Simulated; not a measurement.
## Single-point calculation, with input and output: Ti12C

Ti12C (slab, 13 atoms in the cell), computed with DFT, PBE, plane waves, PAW, PAW set soft_1, no spin polarisation.

The structure derives from an entry of the Crystallography Open Database.

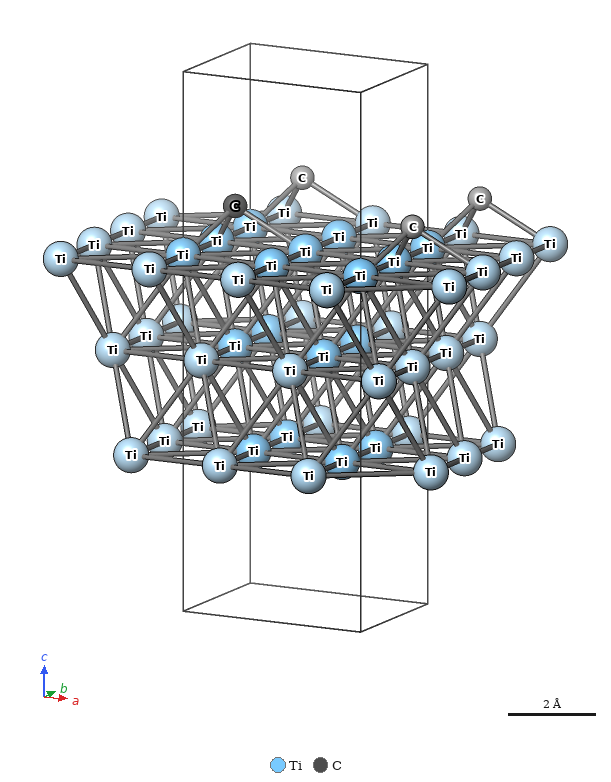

*The structure as given in the input (ball-and-stick view of the cell of the calculation, with the vacuum cut short, seen slightly off an axis; neighbours outside the cell are drawn fainter).*

Near neighbours in the crystal (not all of them lie inside the picture): Ti has 9 Ti at 2.80 to 2.91 Å; Ti has 12 Ti at 2.80 to 2.91 Å; Ti has 1 C at 1.96 Å and 9 Ti at 2.80 to 2.91 Å; C has 3 Ti at 1.96 Å.

**Summary**

| quantity | value |
| --- | --- |
| outcome | converged |
| electrons treated | 148 |
| free energy | −30239.4162 eV |
| Fermi energy | 1.942 eV |
| gap on the k-point mesh | none (metallic) |
| largest force (length of the vector) | 0.967 eV/Å |
| hardware | 2 threads of AMD EPYC (Zen 5), 32 GiB of memory available, shared host |
| wall time | 7.4 s (CPU time 14 s) |
| peak memory | 1 GiB |

**Remarks**

Settings chosen away from the usual ones: scf.convergence.dr2_threshold set to 1e-05; basis.ecutwfc removed. These settings are looser than, or depart from, a standard set-up, so the numbers are not reference values for this system. The program warns: the SCF threshold is loose for the printed forces.

**Input**
```yaml
crystal:
  lattice:
    - [5.815089385, 0.0, 0.0]
    - [-2.9075446925, 5.0360151327, 0.0]
    - [0.0, 0.0, 19.9935258504]
  atoms:
    - { symbol: Ti, position: [0.3333333333, 0.1666666667, 0.2000647625] }
    - { symbol: Ti, position: [0.3333333333, 0.6666666667, 0.2000647625] }
    - { symbol: Ti, position: [0.8333333333, 0.1666666667, 0.2000647625] }
    - { symbol: Ti, position: [0.8333333333, 0.6666666667, 0.2000647625] }
    - { symbol: Ti, position: [0.1666666667, 0.3333333333, 0.3124429301] }
    - { symbol: Ti, position: [0.1666666667, 0.8333333333, 0.3124429301] }
    - { symbol: Ti, position: [0.6666666667, 0.3333333333, 0.3124429301] }
    - { symbol: Ti, position: [0.6666666667, 0.8333333333, 0.3124429301] }
    - { symbol: Ti, position: [0.0, 0.0, 0.4248138079] }
    - { symbol: Ti, position: [0.0, 0.5, 0.4248138079] }
    - { symbol: Ti, position: [0.5, 0.0, 0.4248138079] }
    - { symbol: Ti, position: [0.5, 0.5, 0.4248138079] }
    - { symbol: C, position: [0.1666666667, 0.3333333333, 0.4750076523] }
kpoints:
  mp_grid: { grid: [6, 6, 1] }
hamiltonian:
  xc: pbe
  pseudopotentials: { kind: paw, paw: { folder: soft_1 } }
scf:
  occupations: { method: gaussian, width: 0.1 }
  convergence: { dr2_threshold: 1.0e-05 }
output:
  forces: true
  eigenvalues: true
efield:
  axis: 3
  dipole_correction: true
  ramp_width: 0.04
```

Run as:
```bash
dft run input.yaml --threads 2 --pin off --max-ram 6144MiB --backend cpu --events-out ev --progress --plain --runs-dir out
```

**Output**
```
Warning: scf.convergence.dr2_threshold = 1e-5 eV is looser than this run's default, which is 1e-7 eV or tighter. The error in the forces grows as the threshold's square root, so leave the key out unless less accurate forces are enough
Engine: dft, x86_64-unknown-linux-gnu
Pseudopotentials: kind: paw
Pseudopotential: Ti, paw, valence charge 12, recommended cutoff 420 eV (normal), [file]
Pseudopotential: C, paw, valence charge 4, recommended cutoff 420 eV (normal), [file]
Functional definition: PBE
  parameter kappa = 0.804
  parameter beta = 0.06672455060314922
  exchange = pbe_x(kappa = kappa, mu = beta*pi^2/3)
  correlation = pbe_c(beta = beta)
Crystal: 13 atoms, lattice volume = 585.508 Å³
Basis set: ecut = 420 eV, 11479 PW (Γ), exchange–correlation on 80×80×270 points (8 copies of the dense FFT grid, shifted against one another)
Bands: 89, of which v1, the nominal top of the filled ones, is band 74 counted from 1 (73 counted from 0)
Symmetry: 6 space group operations
Space group: P3m1 (ITA 156), of the structure as read, at distance tolerance 8.4e-5 Å
k-points: 7 of 36 (time reversal used)
Non-local potential: Ti, projectors of the file, l = 0: 3, l = 1: 2, l = 2: 3, l = 3: 1
Non-local potential: C, projectors of the file, l = 0: 2, l = 1: 2, l = 2: 1
PAW form: soft (Blöchl's): semilocal exchange-correlation on the pseudo side does not see the compensation charge
PAW one-centre angular grid: Ti, 590 points (default); XC on 64 Gauss nodes
PAW one-centre angular grid: C, 110 points (default); XC on 64 Gauss nodes
Initial density: superposition of atomic densities (neutral atoms: chi_scale 0, normalization atom)
Initial wavefunctions: pseudopotential atomic-orbital guess
Functional: x = pbe(κ = 0.804, μ = 0.2195149727645171), c = pbe(β = 0.06672455060314922)
SCF iter   1: F=—  HF=-30253.593439 eV  |F-HF|=—  |Δ(HF+E_count)|=         —  Δρ=6.68e-2  dr2=1.66e2  ethr=3.10e-3  p=-0.000 e·Å  D=-5.51e-7 V/Å  ΔV_dip=0.00 eV  dr2_dipole=1.88e1  V_vac-E_F(+/−)=8.13/8.13 eV  ⟨swp⟩=10.7  Hψ=3248  notcnv=0
efield: sawtooth ramp at fractional position 0.8175 (placed from the atoms, in the widest stretch of the axis that holds none; the zero of the levels goes with the place), width 0.0400; the density the first Hamiltonian is built on has a dipole p = -0.000 e·Å; the dipole correction subtracts the counter field D = -5.51e-7 V/Å, which shifts the + side's vacuum level by +0.00 eV against the − side's; the planar-averaged density in the ramp window peaks in size at 1.5e-6 e/Å³
preconditioner: auto → LDOS  [metal: Δε(μ)=0.047 eV  Ē_g=3.275 eV  σ=0.100 eV  W_gap=0.26  n_scr=84 (ndim 8)  ℏωp=11.1 eV  f_vac=0.540  D(μ)=18.14/eV (n_scr^D=134)  β→1.0]
SCF iter   2: F=—  HF=-30249.452204 eV  |F-HF|=—  |Δ(HF+E_count)|=    4.14e0  Δρ=5.99e-2  dr2=2.03e2  ethr=3.10e-3  p=-0.621 e·Å  D=-1.92e-1 V/Å  ΔV_dip=3.84 eV  dr2_dipole=5.72e1  V_vac-E_F(+/−)=5.06/1.22 eV  ⟨swp⟩=8.9  Hψ=2123  notcnv=0  defer=26
SCF iter   3: F=—  HF=-30239.406455 eV  |F-HF|=—  |Δ(HF+E_count)|=    1.00e1  Δρ=1.06e-2  dr2=9.36e-1  ethr=3.10e-3  p=-0.098 e·Å  D=-3.02e-2 V/Å  ΔV_dip=0.60 eV  dr2_dipole=6.21e-2  V_vac-E_F(+/−)=5.75/5.15 eV  ⟨swp⟩=5.6  Hψ=1727  notcnv=0  defer=28
SCF iter   4: F=—  HF=-30239.425605 eV  |F-HF|=—  |Δ(HF+E_count)|=   1.91e-2  Δρ=4.21e-3  dr2=2.53e-1  ethr=6.32e-4  p=-0.060 e·Å  D=-1.85e-2 V/Å  ΔV_dip=0.37 eV  dr2_dipole=1.65e-2  V_vac-E_F(+/−)=5.33/4.96 eV  ⟨swp⟩=4.7  Hψ=1260  notcnv=0  defer=27
SCF iter   5: F=—  HF=-30239.421741 eV  |F-HF|=—  |Δ(HF+E_count)|=   3.86e-3  Δρ=2.92e-3  dr2=1.48e-1  ethr=1.71e-4  p=-0.040 e·Å  D=-1.23e-2 V/Å  ΔV_dip=0.25 eV  dr2_dipole=7.48e-3  V_vac-E_F(+/−)=4.97/4.72 eV  ⟨swp⟩=3.6  Hψ=1014  notcnv=0  defer=23
SCF iter   6: F=—  HF=-30239.414753 eV  |F-HF|=—  |Δ(HF+E_count)|=   6.99e-3  Δρ=7.74e-4  dr2=6.85e-3  ethr=9.97e-5  p=-0.036 e·Å  D=-1.13e-2 V/Å  ΔV_dip=0.23 eV  dr2_dipole=1.01e-3  V_vac-E_F(+/−)=4.95/4.72 eV  ⟨swp⟩=2.0  Hψ=811  notcnv=0  defer=23
SCF iter   7: F=—  HF=-30239.416128 eV  |F-HF|=—  |Δ(HF+E_count)|=   1.38e-3  Δρ=4.32e-4  dr2=2.82e-3  ethr=4.63e-6  p=-0.042 e·Å  D=-1.30e-2 V/Å  ΔV_dip=0.26 eV  dr2_dipole=3.10e-5  V_vac-E_F(+/−)=4.93/4.66 eV  ⟨swp⟩=3.1  Hψ=1233  notcnv=0  defer=23
SCF iter   8: F=—  HF=-30239.416154 eV  |F-HF|=—  |Δ(HF+E_count)|=   2.56e-5  Δρ=1.26e-4  dr2=5.40e-4  ethr=1.91e-6  p=-0.045 e·Å  D=-1.40e-2 V/Å  ΔV_dip=0.28 eV  dr2_dipole=1.03e-4  V_vac-E_F(+/−)=4.90/4.62 eV  ⟨swp⟩=2.0  Hψ=785  notcnv=0  defer=23
SCF iter   9: F=—  HF=-30239.416203 eV  |F-HF|=—  |Δ(HF+E_count)|=   4.87e-5  Δρ=7.42e-5  dr2=9.30e-5  ethr=3.65e-7  p=-0.046 e·Å  D=-1.43e-2 V/Å  ΔV_dip=0.29 eV  dr2_dipole=7.47e-6  V_vac-E_F(+/−)=4.89/4.60 eV  ⟨swp⟩=2.0  Hψ=720  notcnv=0  defer=23
SCF iter  10: F=—  HF=-30239.416218 eV  |F-HF|=—  |Δ(HF+E_count)|=   1.60e-5  Δρ=3.00e-5  dr2=3.55e-5  ethr=6.28e-8  p=-0.047 e·Å  D=-1.46e-2 V/Å  ΔV_dip=0.29 eV  dr2_dipole=1.89e-5  V_vac-E_F(+/−)=4.88/4.59 eV  ⟨swp⟩=2.1  Hψ=781  notcnv=0  defer=23
SCF iter  11: F=-30239.416216 eV  HF=-30239.416221 eV  |F-HF|=5.37e-6  |Δ(HF+E_count)|=   2.52e-6  Δρ=1.63e-5  dr2=6.12e-6  ethr=6.76e-9  p=-0.048 e·Å  D=-1.48e-2 V/Å  ΔV_dip=0.30 eV  dr2_dipole=1.63e-6  V_vac-E_F(+/−)=4.89/4.59 eV  ⟨swp⟩=17.9  Hψ=3201  notcnv=0
SCF 1 converged in 11 iterations: F = -30239.416216 eV  dr2 = 6.12e-6
  greatest PAW one-centre occupation: 0.999 electrons in one spin orbital (limit 2), on the Ti atom at site 5 (counted from 0), in its partial waves of l = 0
```

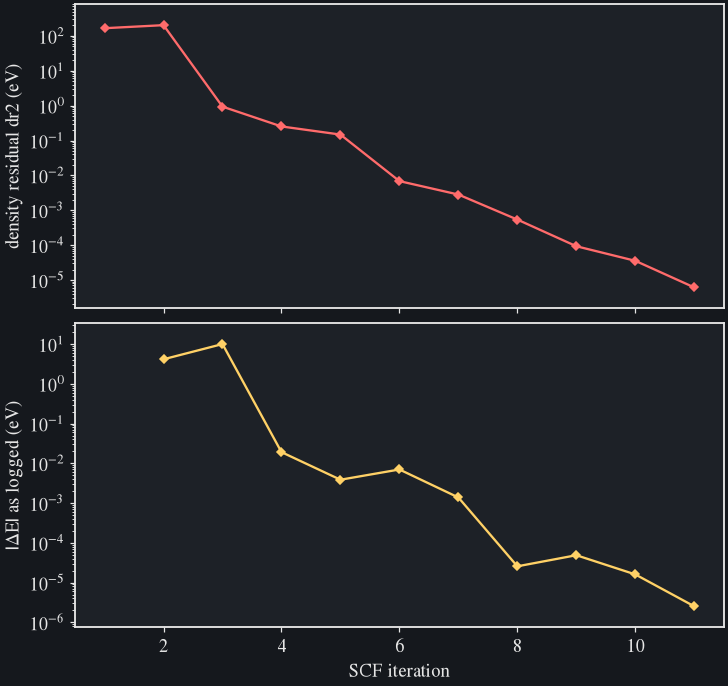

*Convergence of the self-consistent field: density residual dr2 and size of the energy change against the SCF iteration.*

The residual falls almost steadily, with no more than small rises.

```
SCF converged after 11 iterations
Free energy (F): -30239.416216 eV
Harris-Foulkes:  -30239.416221 eV  (|F-HF|=5.37e-6)
Internal energy: -30239.292931 eV  (E = F + TS)
E sigma→0 (E₀):  -30239.354573 eV
Entropy (-TS):   -0.123285 eV (-9.483 meV/atom)
Fermi energy:    1.941501 eV
Dipole field:    D = -0.015760 V/Å  (p = -0.050996 e·Å, saw-weighted, corrected)
Work function:   Φ+ = 4.8930 eV   Φ− = 4.5779 eV
Levels:          The Fermi level and band energies are counted from a zero that moves with the ramp; work functions are not
--- Per-component energies (eV) ---
  E_band       = -3537.699781
  E_kinetic    = 3463.380317
  E_local      = -110554.847668  (includes V_loc(G=0)·N_el)
  E_nonlocal   = 755.672629
  E_hartree    = 53348.549350
  E_xc         = -1436.420818
  E_vxc        = -1797.147862  (∫ρ·V_xc dr)
  E_paw        = -12609.291592  (= ΣΔE_a)
  E_vpaw       = -2100.468655  (= ΣTr[D̂ρ^β])
  E_aug_tail   = -0.000930  (compensation charges beyond the density's cutoff)
  E_efield     = 0.000402  (sawtooth field / dipole correction)
  E_vefield    = -0.964647  (∫n·V_field dr)
  E_ewald      = 36793.665379
  E_smearing   = -0.123285  (= −TS)
  E_closure    = 0.000000  (closes the sum)
  Σ components = -30239.416216   (vs F -30239.416216, Δ=0.00e0)
--- Forces (eV/Å), atoms counted from 1 ---
  atom   1  Ti    -0.09125475     0.05268595     0.12589826
  atom   2  Ti     0.00000000    -0.10537191     0.12589826
  atom   3  Ti     0.09125475     0.05268595     0.12589826
  atom   4  Ti     0.00000000    -0.00000000     0.09901406
  atom   5  Ti    -0.00000000    -0.00000000    -0.96669842
  atom   6  Ti     0.12332231     0.07120017    -0.26100327
  atom   7  Ti    -0.00000000    -0.14240033    -0.26100327
  atom   8  Ti    -0.12332231     0.07120017    -0.26100327
  atom   9  Ti    -0.00000000    -0.75573281     0.32912503
  atom  10  Ti    -0.65448382     0.37786641     0.32912503
  atom  11  Ti     0.00000000     0.00000000     0.29022246
  atom  12  Ti     0.65448382     0.37786641     0.32912503
  atom  13  C      0.00000000     0.00000000    -0.00385758
  max |Σ_I F_I| component: 7.41e-4 eV/Å
--- Band table (eV; the first three rows and the last of 7) ---
  k-point 0: bands = ["-54.9123", "-54.8631", "-54.7806", "-54.7806", "-54.7588", "-54.6663", "-54.5937", "-54.5937", "-54.5526", "-54.5010", "-54.4719", "-54.4719", "-31.4102", "-31.4018", "-31.3820", "-31.3820", "-31.3084", "-31.3084", "-31.3048", "-31.2617", "-31.2410", "-31.2410", "-31.1703", "-31.0532", "-31.0197", "-31.0197", "-30.9623", "-30.9623", "-30.9579", "-30.8928", "-30.8892", "-30.8892", "-30.8545", "-30.8545", "-30.8321", "-30.8321", "-30.8094", "-30.7619", "-30.6983", "-30.6983", "-30.6865", "-30.6865", "-30.6636", "-30.6305", "-30.6260", "-30.6260", "-30.5275", "-30.5275", "-7.3836", "-3.4745", "-1.8993", "-0.9429", "-0.9429", "-0.8895", "-0.7463", "-0.5127", "-0.5127", "-0.4323", "-0.1238", "-0.1061", "-0.1061", "0.3275", "0.3275", "0.3678", "0.6902", "0.6902", "1.1655", "1.3821", "1.3821", "1.4810", "1.8870", "2.3756", "2.3756", "2.4009", "2.5432", "2.5432", "2.6130", "2.6908", "2.6908", "2.7873", "2.8188", "2.8351", "2.8351", "2.8426", "2.8426", "2.9544", "3.0259", "3.0259", "3.3092"]
  k-point 1: bands = ["-54.9112", "-54.8575", "-54.7849", "-54.7806", "-54.7604", "-54.6629", "-54.5985", "-54.5937", "-54.5493", "-54.5014", "-54.4747", "-54.4718", "-31.4030", "-31.3803", "-31.3632", "-31.3530", "-31.2949", "-31.2926", "-31.2818", "-31.2405", "-31.2287", "-31.2229", "-31.1663", "-31.0574", "-31.0322", "-31.0276", "-30.9820", "-30.9773", "-30.9526", "-30.9142", "-30.8894", "-30.8833", "-30.8661", "-30.8477", "-30.8477", "-30.8404", "-30.8213", "-30.7554", "-30.7371", "-30.7060", "-30.6849", "-30.6819", "-30.6536", "-30.6445", "-30.6418", "-30.6213", "-30.5586", "-30.5342", "-7.3494", "-3.2975", "-1.7719", "-1.0088", "-0.8576", "-0.7888", "-0.6413", "-0.5367", "-0.4195", "-0.3649", "-0.0595", "0.0031", "0.0572", "0.4129", "0.4278", "0.4611", "0.7109", "0.7226", "1.1689", "1.3699", "1.3940", "1.4853", "1.8661", "2.2273", "2.2606", "2.2650", "2.3675", "2.4898", "2.5037", "2.5544", "2.6181", "2.7046", "2.7749", "2.7895", "2.8053", "2.8501", "2.8514", "2.9277", "2.9302", "2.9908", "3.0932"]
  k-point 2: bands = ["-54.9091", "-54.8420", "-54.7986", "-54.7807", "-54.7625", "-54.6538", "-54.6101", "-54.5938", "-54.5413", "-54.5031", "-54.4808", "-54.4718", "-31.3876", "-31.3321", "-31.3181", "-31.2852", "-31.2640", "-31.2557", "-31.2171", "-31.2020", "-31.2008", "-31.1741", "-31.1489", "-31.0706", "-31.0626", "-31.0571", "-31.0208", "-31.0052", "-30.9683", "-30.9627", "-30.9312", "-30.9034", "-30.8632", "-30.8594", "-30.8352", "-30.8321", "-30.8267", "-30.8008", "-30.7431", "-30.7213", "-30.6973", "-30.6911", "-30.6744", "-30.6615", "-30.6440", "-30.6367", "-30.6047", "-30.5522", "-7.2800", "-2.8005", "-1.5496", "-1.2384", "-0.7253", "-0.6551", "-0.5550", "-0.2782", "-0.1900", "-0.1113", "0.0709", "0.1954", "0.4036", "0.5836", "0.7081", "0.7302", "0.8143", "0.8322", "1.1370", "1.3410", "1.4085", "1.5158", "1.6963", "1.8650", "1.8773", "1.8778", "1.9901", "2.2268", "2.2274", "2.2636", "2.3057", "2.4532", "2.4868", "2.5552", "2.6227", "2.6851", "2.7800", "2.8583", "2.9557", "2.9638", "3.0097"]
  k-point 6: bands = ["-54.9075", "-54.8142", "-54.8137", "-54.7975", "-54.7587", "-54.6371", "-54.6298", "-54.5929", "-54.5343", "-54.4984", "-54.4947", "-54.4694", "-31.3756", "-31.2635", "-31.2493", "-31.2430", "-31.2289", "-31.2010", "-31.1864", "-31.1796", "-31.1454", "-31.1398", "-31.1332", "-31.1313", "-31.1017", "-31.0671", "-31.0469", "-31.0321", "-31.0131", "-30.9952", "-30.9511", "-30.9331", "-30.9257", "-30.8561", "-30.8421", "-30.8128", "-30.8025", "-30.7730", "-30.7493", "-30.7482", "-30.7451", "-30.7324", "-30.6749", "-30.6611", "-30.6454", "-30.6226", "-30.6183", "-30.6036", "-7.2274", "-1.8108", "-1.6558", "-1.5558", "-0.8913", "-0.7647", "-0.4241", "-0.0639", "-0.0410", "0.2619", "0.5307", "0.6075", "0.6674", "0.6718", "0.7426", "0.9656", "1.1920", "1.1989", "1.2147", "1.2277", "1.2694", "1.3486", "1.3645", "1.4362", "1.5652", "1.6063", "1.6839", "1.8727", "1.8811", "1.9123", "1.9863", "2.0462", "2.0738", "2.2423", "2.4225", "2.4655", "2.8699", "3.0404", "3.0679", "3.0879", "3.1128"]
```
